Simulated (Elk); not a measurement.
# Mn3ZnC: which magnetic order is lowest, part 2 of 2

Aim: find out whether Mn3ZnC carries moments, and which collinear order costs least.

Elk 11.2.3 (patched build); LDA (Perdew-Wang); all-electron APW+lo, Dirac cores, scalar-relativistic bands.

So far. Step 2 (Start 1: ferro +++): After 26 cycles the largest moment stands at 2.03 μB.

## 3. Run 2 (ferri ++-)

Another pattern of signs weighs the neighbour shells otherwise.

elk.in

```
tasks
  0

xctype
  3

rgkmax
  7.0

nempty
  14

swidth
  0.003

reducebf
  0.5

epsengy
  1e-05

maxscl
  100

lmaxi
  3

spinpol
  .true.

sppath
  './'

avec
  7.32370351585 0.00000000000 0.00000000000
  0.00000000000 7.32370351585 0.00000000000
  0.00000000000 0.00000000000 7.32370351585

atoms
  3
  'Mn.in'
  3
  0.0000000000 0.5000000000 0.5000000000   0.000000 0.000000 -0.105000
  0.5000000000 0.5000000000 0.0000000000   0.000000 0.000000 -0.105000
  0.5000000000 0.0000000000 0.5000000000   0.000000 0.000000 0.105000
  'Zn.in'
  1
  0.0000000000 0.0000000000 0.0000000000   0.000000 0.000000 0.000000
  'C.in'
  1
  0.5000000000 0.5000000000 0.5000000000   0.000000 0.000000 0.000000

ngridk
  6 6 6
```

The run is started by

```console
$ OMP_NUM_THREADS=4 elk
```

Numbers of over 12 decimals in the logs are rounded to 6 here.

What it wrote:

```text
Warning(linengy): could not find 1 linearisation energies in s.c. loop 7
Warning(linengy): could not find 1 linearisation energies in s.c. loop 8
Warning(linengy): could not find 1 linearisation energies in s.c. loop 9
Warning(linengy): could not find 1 linearisation energies in s.c. loop 10
Warning(linengy): could not find 1 linearisation energies in s.c. loop 11
Warning(linengy): could not find 1 linearisation energies in s.c. loop 12
Warning(linengy): could not find 1 linearisation energies in s.c. loop 13
Warning(linengy): could not find 1 linearisation energies in s.c. loop 14
Warning(linengy): could not find 1 linearisation energies in s.c. loop 15
Warning(linengy): could not find 1 linearisation energies in s.c. loop 16
Warning(linengy): could not find 1 linearisation energies in s.c. loop 17
Warning(linengy): could not find 1 linearisation energies in s.c. loop 18
Warning(linengy): could not find 1 linearisation energies in s.c. loop 19
Warning(linengy): could not find 1 linearisation energies in s.c. loop 20
Warning(linengy): could not find 1 linearisation energies in s.c. loop 21
Warning(linengy): could not find 1 linearisation energies in s.c. loop 22
Warning(linengy): could not find 1 linearisation energies in s.c. loop 23
Warning(linengy): could not find 1 linearisation energies in s.c. loop 24
Warning(linengy): could not find 1 linearisation energies in s.c. loop 25
Warning(linengy): could not find 1 linearisation energies in s.c. loop 26
Warning(linengy): could not find 1 linearisation energies in s.c. loop 27
Warning(linengy): could not find 1 linearisation energies in s.c. loop 28

--- INFO.OUT ---
┌─────────────────────────┐
│ Elk code version 11.2.3 │
└─────────────────────────┘

All units are atomic (Hartree, Bohr, etc.)

┌─────────────────────────────────────────────────┐
│ Ground-state run starting from atomic densities │
└─────────────────────────────────────────────────┘

Lattice vectors :
   7.323703516       0.000000000       0.000000000
   0.000000000       7.323703516       0.000000000
   0.000000000       0.000000000       7.323703516

Species : 1 (Mn)
 parameters loaded from : Mn.in
 name : manganese
 nuclear charge    :   -25.00000000
 electronic charge :    25.00000000
 atomic mass :    100145.9370
 muffin-tin radius :    2.063915290
 number of radial points in muffin-tin :    497
 inner part over the whole radius :   0.9932012614E-02
 number on inner part of muffin-tin    :    349
 approximate nuclear radius :   0.7074591925E-04
 number of mesh points to nuclear radius :    167
 atomic positions (lattice), magnetic fields (Cartesian) :
  1 :   0.00000000  0.50000000  0.50000000    0.00000000  0.00000000 -0.10500000
  2 :   0.50000000  0.50000000  0.00000000    0.00000000  0.00000000 -0.10500000
  3 :   0.50000000  0.00000000  0.50000000    0.00000000  0.00000000  0.10500000

Species : 2 (Zn)
 parameters loaded from : Zn.in
 name : zinc
 nuclear charge    :   -30.00000000
 electronic charge :    30.00000000
 atomic mass :    119233.3130
 muffin-tin radius :    2.400000000
 number of radial points in muffin-tin :    497
 inner part over the whole radius :   0.9843840322E-02
 number on inner part of muffin-tin    :    351
 approximate nuclear radius :   0.7484757725E-04
 number of mesh points to nuclear radius :    169
 atomic positions (lattice), magnetic fields (Cartesian) :
  1 :   0.00000000  0.00000000  0.00000000    0.00000000  0.00000000  0.00000000

Species : 3 (C)
 parameters loaded from : C.in
 name : carbon
 nuclear charge    :   -6.000000000
 electronic charge :    6.000000000
 atomic mass :    21894.16674
 muffin-tin radius :    1.547936468
 number of radial points in muffin-tin :    297
 inner part over the whole radius :   0.9664202237E-02
 number on inner part of muffin-tin    :    202
 approximate nuclear radius :   0.4747601631E-04
 number of mesh points to nuclear radius :     84
 atomic positions (lattice), magnetic fields (Cartesian) :
  1 :   0.50000000  0.50000000  0.50000000    0.00000000  0.00000000  0.00000000

Total number of atoms per unit cell :    5
Total muffin-tin volume :    183.9226092
 ratio of muffin-tin to unit cell volume :   0.4682123403

Spin treatment :
 spin-polarised
 global magnetic field (Cartesian) :    0.000000000       0.000000000       0.000000000
 collinear magnetisation in z-direction

Number of Bravais lattice symmetries :   48
Number of crystal symmetries         :   16
Crystal has inversion symmetry
Real symmetric eigensolver will be used

k-point grid :      6     6     6
k-point offset :    0.000000000       0.000000000       0.000000000
k-point set is reduced with full crystal symmetry group
Total number of k-points :       40

Muffin-tin radius times maximum |G+k| :    7.000000000
 using average radius
Maximum |G+k| for APW functions       :    3.451784665
Maximum (1/2)|G+k|²                   :    5.957408686
Maximum |G| for potential and density :    12.00000000
Constant for pseudocharge density :    7
 order of it for each species :   14  14  14
 order of it for pair densities of each species (exact exchange by exxq0 0: 14) :   10  14   4
Radial integration step length :    1

G-vector grid sizes :     28    28    28
Number of G-vectors :    11459

Maximum angular momentum used for
 APW functions            :    8
 outer part of muffin-tin :    6
 inner part of muffin-tin :    3

Number of empty states         :     70
Total number of valence states :    208
Total number of core states    :     44

Third-order local-orbitals added for an l without core states : T
Total number of local-orbitals :     99

Exchange-correlation functional :      3     0     0
 Perdew-Wang/Ceperley-Alder, Phys. Rev. B 45, 13244 (1992)
 gradient requirement :    0
 local density approximation (LDA)

Smearing type :    3
 Fermi-Dirac
Smearing width :   0.3000000000E-02
Effective electronic temperature (K) :    947.3250744

Mixing type :    3
 Broyden mixing, J. Phys. A: Math. Gen. 17, L317 (1984)

Kohn-Sham potential initialised from atomic data

┌──────────────────────────────┐
│ Self-consistent loop started │
└──────────────────────────────┘

┌─────────────────┐
│ Loop number : 1 │
└─────────────────┘

Energies :
 Fermi                       :     0.221076
 sum of occupied eigenvalues :     -3061.9845268732
 electron kinetic            :      5362.8670267014
 core electron kinetic       :      4794.5730035539
 Coulomb                     :     -10440.515321553
 Coulomb potential           :     -8137.6888848200
 nuclear-nuclear             :     -898.21233269319
 electron-nuclear            :     -10975.979204660
 Hartree                     :      1433.6762158007
 Madelung                    :     -6371.6708791428
 xc potential                :     -286.83425334779
 xc effective B-field        :    -0.307958
 external B-field            :      0.000000
 exchange                    :     -214.46750868977
 correlation                 :     -9.400454
 electron entropic           :    -0.38191722298015E-02
 total energy                :     -5301.5200762174
 (external B-field energy excluded from total)

Density of states at Fermi energy :    128.2919238
 (states/Hartree/unit cell)

Estimated indirect band gap :   0.5581128543E-04
 from k-point 40 to k-point 25
Estimated direct band gap   :   0.2075948052E-02
 at k-point 32

Charges :
 core                        :    44.00000000
 valence                     :    67.00000000
 interstitial                :    7.774953316
 muffin-tins (core leakage)
  species : 1 (Mn)
   atom 1                    :    23.12154624     ( -0.3458345304E-05)
   atom 2                    :    23.12154624     ( -0.3458345304E-05)
   atom 3                    :    22.98457273     ( -0.3458345304E-05)
  species : 2 (Zn)
   atom 1                    :    28.45028251     (  0.8941698681E-04)
  species : 3 (C)
   atom 1                    :    5.547098966     (  0.3209050120E-04)
 total in muffin-tins        :    103.2250467
 total calculated charge     :    110.9996593
 total charge                :    111.0000000
 error                       :   0.3407046223E-03

Moments :
 interstitial                :   0.3787573506E-01
 muffin-tins
  species : 1 (Mn)
   atom 1                    :    2.249313791
   atom 2                    :    2.249313791
   atom 3                    :   -2.392593252
  species : 2 (Zn)
   atom 1                    :  -0.7875257100E-02
  species : 3 (C)
   atom 1                    :  -0.1438314925E-01
 total in muffin-tins        :    2.083775923
 total moment                :    2.121651659

[... earlier loops left out ...]

┌──────────────────┐
│ Loop number : 28 │
└──────────────────┘

Energies :
 Fermi                       :     0.313830
 sum of occupied eigenvalues :     -3055.8514395269
 electron kinetic            :      5373.7937889833
 core electron kinetic       :      4795.2423121356
 Coulomb                     :     -10450.219383162
 Coulomb potential           :     -8132.6062814512
 nuclear-nuclear             :     -898.21233269319
 electron-nuclear            :     -11000.365286567
 Hartree                     :      1448.3582360978
 Madelung                    :     -6383.9162424363
 xc potential                :     -296.86307089123
 xc effective B-field        :    -0.175874
 external B-field            :      0.000000
 exchange                    :     -214.99799215950
 correlation                 :     -9.422275
 electron entropic           :    -0.47705587803855E-02
 total energy                :     -5300.8506319492
 (external B-field energy excluded from total)

Density of states at Fermi energy :    163.9494188
 (states/Hartree/unit cell)

Estimated indirect band gap :   0.2225674706E-03
 from k-point 15 to k-point 6
Estimated direct band gap   :   0.1188423624E-02
 at k-point 33

Charges :
 core                        :    44.00000000
 valence                     :    67.00000000
 interstitial                :    7.852956575
 muffin-tins (core leakage)
  species : 1 (Mn)
   atom 1                    :    23.15944063     ( -0.3458355140E-05)
   atom 2                    :    23.15944063     ( -0.3458355140E-05)
   atom 3                    :    23.14873751     ( -0.3458354680E-05)
  species : 2 (Zn)
   atom 1                    :    29.02578340     (  0.8113802390E-04)
  species : 3 (C)
   atom 1                    :    4.653641265     (  0.3229336293E-04)
 total in muffin-tins        :    103.1470434
 total calculated charge     :    110.9996552
 total charge                :    111.0000000
 error                       :   0.3448445461E-03

Moments :
 interstitial                :   0.2076645649E-01
 muffin-tins
  species : 1 (Mn)
   atom 1                    :    1.460647448
   atom 2                    :    1.460647448
   atom 3                    :   -2.112620662
  species : 2 (Zn)
   atom 1                    :  -0.1615620490E-01
  species : 3 (C)
   atom 1                    :  -0.1947937681E-01
 total in muffin-tins        :   0.7730386531
 total moment                :   0.7938051096

┌──────────────────────────────┐
│ Self-consistent loop stopped │
└──────────────────────────────┘

Wrote STATE.OUT
```

Wall time 3.4 min (4 threads of Arm Neoverse V2, shared host); peak memory 0.35 GiB; 13 min of CPU time.

Spin moment in the muffin-tin sphere by atom:

| atom | spin moment in the muffin-tin sphere (μB) |
| --- | --- |
| Mn1 | 1.46 |
| Mn2 | 1.46 |
| Mn3 | -2.11 |
| Zn4 | -0.02 |
| C5 | -0.02 |

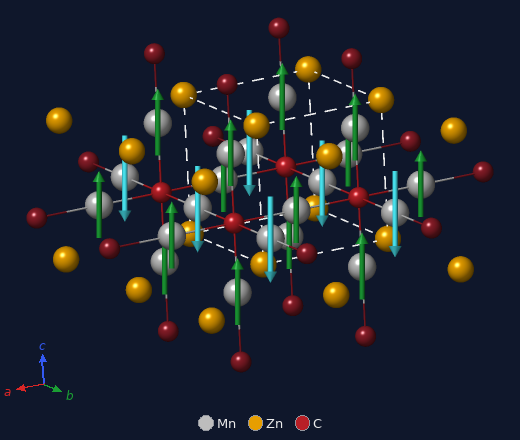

Spin moment in the muffin-tin sphere as arrows, the longest 2.11 μB. Up and down stand for the sign. Arrows give size and sign along the axis of quantisation, drawn up and down the page. The two directions have two colours. 2×2×1 cells are drawn. Some periodic images of atoms are drawn too.

Numbers from this step:

```
density of states at the Fermi level : 6.025 states/eV/cell
moment between the spheres           : 0.02077 μB
magnetization                        : 0.7938 μB
final state                          : ferrimagnetic
```

It lies 51.5 meV a seeded atom over the first start, and its largest moment is 2.11 μB against 2.03 μB.

## 4. Start 3: no spin polarisation

A run without seeds gives the energy of the state without moments.

elk.in

```
tasks
  0

xctype
  3

rgkmax
  7.0

nempty
  14

swidth
  0.003

epsengy
  1e-05

maxscl
  100

lmaxi
  3

sppath
  './'

avec
  7.32370351585 0.00000000000 0.00000000000
  0.00000000000 7.32370351585 0.00000000000
  0.00000000000 0.00000000000 7.32370351585

atoms
  3
  'Mn.in'
  3
  0.0000000000 0.5000000000 0.5000000000   0.000000 0.000000 0.000000
  0.5000000000 0.5000000000 0.0000000000   0.000000 0.000000 0.000000
  0.5000000000 0.0000000000 0.5000000000   0.000000 0.000000 0.000000
  'Zn.in'
  1
  0.0000000000 0.0000000000 0.0000000000   0.000000 0.000000 0.000000
  'C.in'
  1
  0.5000000000 0.5000000000 0.5000000000   0.000000 0.000000 0.000000

ngridk
  6 6 6
```

The run is started by

```console
$ OMP_NUM_THREADS=4 elk
```

What it wrote:

```text
Warning(linengy): could not find 1 linearisation energies in s.c. loop 5
Warning(linengy): could not find 1 linearisation energies in s.c. loop 6
Warning(linengy): could not find 1 linearisation energies in s.c. loop 7
Warning(linengy): could not find 1 linearisation energies in s.c. loop 8
Warning(linengy): could not find 1 linearisation energies in s.c. loop 9
Warning(linengy): could not find 1 linearisation energies in s.c. loop 10
Warning(linengy): could not find 1 linearisation energies in s.c. loop 11
[...]
atom 2                    :    23.15255062     ( -0.3458355945E-05)
   atom 3                    :    23.15255062     ( -0.3458355945E-05)
  species : 2 (Zn)
   atom 1                    :    29.01468186     (  0.8105631091E-04)
  species : 3 (C)
   atom 1                    :    4.644930498     (  0.3223999047E-04)
 total in muffin-tins        :    103.1172642
 total calculated charge     :    110.9996466
 total charge                :    111.0000000
 error                       :   0.3533535779E-03

┌──────────────────────────────┐
│ Self-consistent loop stopped │
└──────────────────────────────┘

Wrote STATE.OUT

[key lines of the parts left out:]
total energy                :     -5300.8381396218
```

Run time: 9.9 s. Hardware: 4 threads; peak memory 0.12 GiB.

Numbers from this step:

```
density of states at the Fermi level : 9.420 states/eV/cell
final state                          : non-magnetic (no spin polarisation)
```

It lies 165 meV a seeded atom over the first start.

## 5. Ranking

These are free energies at a smearing of 0.0816 eV, so its entropy term is in the differences. They are divided by the number of seeded atoms, so that cells of unlike size compare.

Orders:

| start | final state | typed order kept | energy over the lowest (meV a seeded atom) | largest sphere moment (μB) | net moment (μB a primitive cell) | DOS at the Fermi level (states/eV a primitive cell) | mesh matched | CPU time (s) |
| --- | --- | --- | --- | --- | --- | --- | --- | --- |
| ferro +++ | ferromagnetic | yes | 0 | 2.033 | 6.224 | 5.077 | yes | 379.2 |
| ferri ++- | ferrimagnetic | yes | 51.55 | 2.113 | 0.7938 | 6.025 | yes | 805.1 |
| no spin polarisation | non-magnetic | - | 164.9 | 0 | 0 | 9.42 | yes | 35.62 |

## 6. Summary of results

* lowest state found: ferromagnetic (typed ferro +++)
* largest site moment: 2.03 μB
* next state: ferrimagnetic, 51.5 meV a seeded atom higher
* energy gained by spin polarisation: 165 meV a seeded atom

**Reading.** The lowest state found is ferromagnetic, reached from the start ferro +++, with moments up to 2.03 μB. The next state costs 52 meV a seeded atom. Only 3 starts are shown; other collinear patterns, canted and longer-period orders are not. A linearisation energy was not found in some loops, which can move the energies.

[Logs and program files are shortened in this print: banners, set-up blocks, solver, clock and traceback lines can be left out without a mark of their own.]

[Logs are printed without paths, hosts, clocks, repeated set-up lines and the standing remarks that a program may print on its own settings, such as how far it seeks lower states.]

[Hosts, paths, dates, database ids (printed as entryN), source tags and the programs' standing remarks are cut or masked in the printed files.]

[Where a cell is said to come from a database of computed structures, the database is the Materials Project.]
